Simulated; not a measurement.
# Ti: single-point calculation

- system: Ti (4 atoms in the cell)
- method: DFT r2SCAN, scalar-relativistic, plane waves, PAW, no spin polarisation

The structure derives from a Materials Project entry. It belongs to a series of runs on one base structure; here: band edges of the strained film's bulk. Figures and captions count atoms from 1; the log counts them from 0 in places.

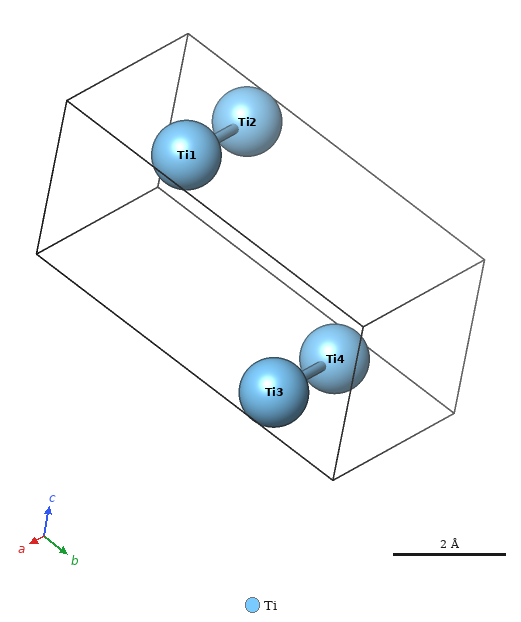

*The structure (ball-and-stick view of the cell of the calculation, seen slightly off an axis; atoms are numbered from 1 in the order of the input).*

## Input
```yaml
crystal:
  lattice:
    - [5.6661215989, 1.406e-07, 8.59327e-05]
    - [-2.8330606423, 6.3348825482, -0.020771837]
    - [-1.4165025522, -1.7355158137, 1.8296877823]
  atoms:
    - { symbol: Ti, position: [0.5832799568, 0.2502851485, 0.8317477087] }
    - { symbol: Ti, position: [0.0832799568, 0.2502851485, 0.8317477087] }
    - { symbol: Ti, position: [0.9167200432, 0.7497148515, 0.1682522913] }
    - { symbol: Ti, position: [0.4167200432, 0.7497148515, 0.1682522913] }
basis:
  ecutwfc: 500
kpoints:
  mp_grid: { grid: [7, 6, 18] }
hamiltonian:
  xc: r2scan
scf:
  occupations: { method: gaussian, width: 0.1 }
output:
  forces: true
  stress: true
  eigenvalues: true
  write_density: true
  write_potential: true
  elf: true
  volumetric_format: npy
```

Hardware: 8 threads of Intel Xeon (Granite Rapids), 192 GiB of memory available, shared host.

Command:
```bash
dft run input.yaml --threads 8 --pin off --max-ram 20480MiB --backend cpu --events-out ev --progress --plain --runs-dir out
```

## Output
```
Engine: dft, x86_64-unknown-linux-gnu
Pseudopotentials: kind: paw
Pseudopotential: Ti, paw, valence charge 12, recommended cutoff 500 eV (meta_gga), Ti.paw
Functional definition: r2SCAN
  parameter k0 = 0.174
  parameter k1 = 0.065
  parameter a1 = 4.9479
  exchange = r2scan_x(k0 = k0, k1 = k1, a1 = a1)
  correlation = r2scan_c
Crystal: 4 atoms, lattice volume = 65.472 Å³
Basis set: ecut = 500 eV, 1679 PW (Γ), exchange–correlation on 180×216×96 points (64 copies of the dense FFT grid, shifted against one another)
Bands: 29, of which v1, the nominal top of the filled ones, is band 24 counted from 1 (23 counted from 0)
Symmetry: 4 space group operations
Space group: P-1 (ITA 2), of the structure as read, at distance tolerance 4.0e-5 Å
k-points: 380 of 756
Non-local potential: Ti, projectors of the file, l = 0: 3, l = 1: 2, l = 2: 3, l = 3: 1
PAW form: soft (Blöchl's): semilocal exchange-correlation on the pseudo side does not see the compensation charge
PAW frozen core: Ti, regenerated for the run's functional (the file was generated under x = pbe(κ = 0.804, μ = 0.2195149727645171), c = pbe(β = 0.06672455060314922))
PAW one-centre angular grid: Ti, 590 points (default); XC on 160 Gauss nodes
Initial density: superposition of atomic densities (neutral atoms: chi_scale 0, normalization atom), corrected by the library's trained network
Initial wavefunctions: pseudopotential atomic-orbital guess
Functional: x = r2scan, c = r2scan; τ floored in thin density (d = 2e-4 eV/Å³)
SCF iter   1: F=—  HF=-10017.073304 eV  |F-HF|=—  |Δ(HF+E_count)|=         —  Δρ=1.47e-2  dr2=1.15e-1  dr2_τ=3.95e-2  ethr=1.77e-3  ⟨swp⟩=4.2  Hψ=43425  notcnv=0
preconditioner: auto → Kerker (q_TF=auto, 2.591 Å⁻¹)  [metal: Δε(μ)=0.005 eV  Ē_g=2.732 eV  σ=0.100 eV  W_gap=0.03  n_scr=18 (ndim 8)  ℏωp=18.4 eV  f_vac=0.000  D(μ)=3.94/eV (n_scr^D=40)]
SCF iter   2: F=—  HF=-10017.200333 eV  |F-HF|=—  |Δ(HF+E_count)|=   1.27e-1  Δρ=5.58e-3  dr2=1.54e-2  dr2_τ=1.25e-3  ethr=2.40e-4  ⟨swp⟩=2.0  Hψ=23478  notcnv=0  defer=48
SCF iter   3: F=—  HF=-10017.201882 eV  |F-HF|=—  |Δ(HF+E_count)|=   1.55e-3  Δρ=2.10e-3  dr2=1.56e-3  dr2_τ=2.20e-4  ethr=3.20e-5  ⟨swp⟩=2.8  Hψ=19245  notcnv=0  defer=48
SCF iter   4: F=—  HF=-10017.203384 eV  |F-HF|=—  |Δ(HF+E_count)|=   1.50e-3  Δρ=4.26e-4  dr2=7.32e-5  dr2_τ=3.18e-6  ethr=3.26e-6  ⟨swp⟩=2.9  Hψ=21008  notcnv=0  defer=48
SCF iter   5: F=—  HF=-10017.203426 eV  |F-HF|=—  |Δ(HF+E_count)|=   4.18e-5  Δρ=7.32e-5  dr2=2.22e-6  dr2_τ=7.21e-8  ethr=1.52e-7  ⟨swp⟩=2.1  Hψ=14854  notcnv=0  defer=48
SCF iter   6: F=—  HF=-10017.203428 eV  |F-HF|=—  |Δ(HF+E_count)|=   2.36e-6  Δρ=1.72e-5  dr2=1.48e-7  dr2_τ=7.18e-9  ethr=4.62e-9  ⟨swp⟩=2.0  Hψ=14032  notcnv=0  defer=48
SCF iter   7: F=-10017.203428 eV  HF=-10017.203428 eV  |F-HF|=3.80e-9  |Δ(HF+E_count)|=   6.01e-8  Δρ=4.47e-6  dr2=1.12e-8  dr2_τ=2.83e-10  ethr=2.08e-10  ⟨swp⟩=8.4  Hψ=60378  notcnv=0
SCF 1 converged in 7 iterations: F = -10017.203428 eV  dr2 = 1.12e-8
  greatest PAW one-centre occupation: 1.001 electrons in one spin orbital (limit 2), on the Ti atom at site 3 (counted from 0), in its partial waves of l = 1
```

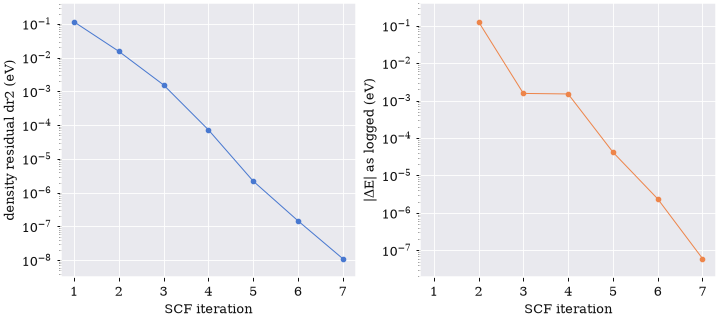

*Convergence of the self-consistent field: density residual dr2 and size of the energy change against the SCF iteration.*

The residual falls at every step.

```
SCF converged after 7 iterations
Free energy (F): -10017.203428 eV
Harris-Foulkes:  -10017.203428 eV  (|F-HF|=3.80e-9)
Internal energy: -10017.183987 eV  (E = F + TS)
E sigma→0 (E₀):  -10017.193708 eV
Entropy (-TS):   -0.019442 eV (-4.860 meV/atom)
Fermi energy:    14.281220 eV
--- Per-component energies (eV) ---
  E_band       = -633.108243
  E_kinetic    = 1096.885324
  E_local      = -3118.639358  (includes V_loc(G=0)·N_el)
  E_nonlocal   = 30.509636
  E_hartree    = 1289.077883
  E_xc         = -373.303121
  E_vxc        = -533.837628  (∫ρ·V_xc dr)
  E_paw        = -4228.384221  (= ΣΔE_a)
  E_vpaw       = -722.943978  (= ΣTr[D̂ρ^β])
  E_aug_tail   = 0.000371  (compensation charges beyond the density's cutoff)
  E_vtau       = 36.764123  (kinetic-family band-sum trace: ∫τ·v_τ [+ j·A + Jᵃ·Aᵃ] dr)
  E_ewald      = -4712.316671
  E_core_change = -1.013829  (= ΣΔE_core)
  E_smearing   = -0.019442  (= −TS)
  E_closure    = -0.000000  (closes the sum)
  Σ components = -10017.203428   (vs F -10017.203428, Δ=0.00e0)
--- Forces (eV/Å), atoms counted from 1 ---
  atom   1  Ti     0.00072049     0.00898220    -0.00188977
  atom   2  Ti     0.00072049     0.00898220    -0.00188977
  atom   3  Ti    -0.00072049    -0.00898220     0.00188977
  atom   4  Ti    -0.00072049    -0.00898220     0.00188977
  max |Σ_I F_I| component: 1.73e-18 eV/Å
--- Stress (GPa, compression-positive) ---
        8.304242      -0.007704       0.007615
       -0.007703      11.503307      -0.091171
        0.007615      -0.091172       0.011793
  P = ⅓ Tr σ = 6.6064 GPa (66.064 kbar)
--- Band table (eV; the first three rows and the last of 380) ---
  k-point 0: bands = ["-44.7555", "-44.5911", "-44.5631", "-44.5219", "-20.4012", "-20.2175", "-20.0864", "-20.0105", "-19.7205", "-19.7039", "-19.5740", "-19.5731", "-19.5332", "-19.5180", "-19.4674", "-19.4060", "7.6197", "11.4229", "11.7998", "11.9777", "12.2583", "13.7724", "14.4631", "15.0314", "15.0935", "15.1359", "15.1803", "15.4852", "15.5992"]
  k-point 1: bands = ["-44.7485", "-44.5899", "-44.5648", "-44.5231", "-20.3802", "-20.2280", "-20.0893", "-19.9955", "-19.7158", "-19.7053", "-19.5849", "-19.5744", "-19.5481", "-19.5385", "-19.4742", "-19.4173", "7.7988", "11.4777", "11.6693", "12.0837", "12.5363", "13.5479", "14.4704", "14.6916", "14.9085", "15.1190", "15.3001", "15.4948", "15.5146"]
  k-point 2: bands = ["-44.7285", "-44.5867", "-44.5693", "-44.5263", "-20.3231", "-20.2426", "-20.1066", "-19.9570", "-19.7195", "-19.6997", "-19.6452", "-19.6031", "-19.5762", "-19.5478", "-19.4936", "-19.4499", "8.3162", "11.5906", "11.6292", "12.3055", "12.9641", "13.2919", "14.0094", "14.3807", "14.5678", "15.0572", "15.3128", "15.3359", "15.5554"]
  k-point 379: bands = ["-44.7015", "-44.6310", "-44.5494", "-44.5454", "-20.2875", "-20.1333", "-19.9789", "-19.9057", "-19.7612", "-19.7306", "-19.6993", "-19.6315", "-19.6094", "-19.5516", "-19.5346", "-19.4505", "8.8953", "10.4646", "12.1971", "12.3235", "12.9504", "13.4918", "13.6785", "14.4173", "14.6449", "15.0040", "15.2790", "15.3612", "16.0169"]
```

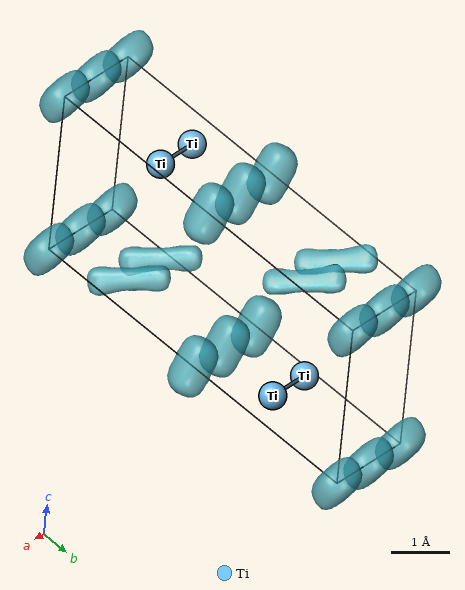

*Isosurface of the ELF at 0.65 (cyan), seen slightly off an axis. Only the valence region is drawn (cores and ρ < 0.01 e/Å³ removed). Sticks mark near contacts. The outline is the calculation cell.*

Values along the shortest contacts: Ti–Ti (2.65 Å): the ELF is about 0.10 at the midpoint; no shared electron pair. Ti–Ti (2.74 Å): the ELF is about 0.15 at the midpoint (no shared electron pair). The fields are those of the smooth PAW valence density.

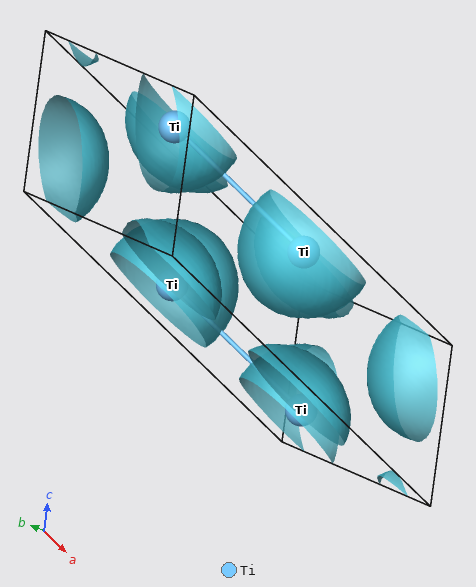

*Isosurface of the valence pseudo-density at 0.3 e/Å³ (cyan), seen slightly off an axis. Sticks mark near contacts. The outline is the calculation cell.*

At this value the density breaks into separate islands; it holds about 80 % of the electrons treated as valence (semicore included). It is pinched off along the Ti–Ti (2.65 Å), Ti–Ti (2.74 Å), Ti–Ti (2.83 Å) and Ti–Ti (2.89 Å) contacts. On the grid the lowest density along these lines, outside the cores, is 0.22 e/Å³ (Ti–Ti, 2.65 Å), 0.21 e/Å³ (Ti–Ti, 2.74 Å), 0.21 e/Å³ (Ti–Ti, 2.83 Å) and 0.2 e/Å³ (Ti–Ti, 2.89 Å).

## Key numbers

| quantity | value |
| --- | --- |
| outcome | converged |
| space group (tolerance 0.01 Å) | C2/m (12) |
| electrons treated | 48 |
| free energy | −10017.2034 eV |
| Fermi energy | 14.281 eV |
| gap on the k-point mesh | none (metallic) |
| pressure | 6.61 GPa |
| largest force (length of the vector) | 0.009 eV/Å |
| wall time | 8.9 s (CPU time 63 s) |
| peak memory | 1.2 GiB |
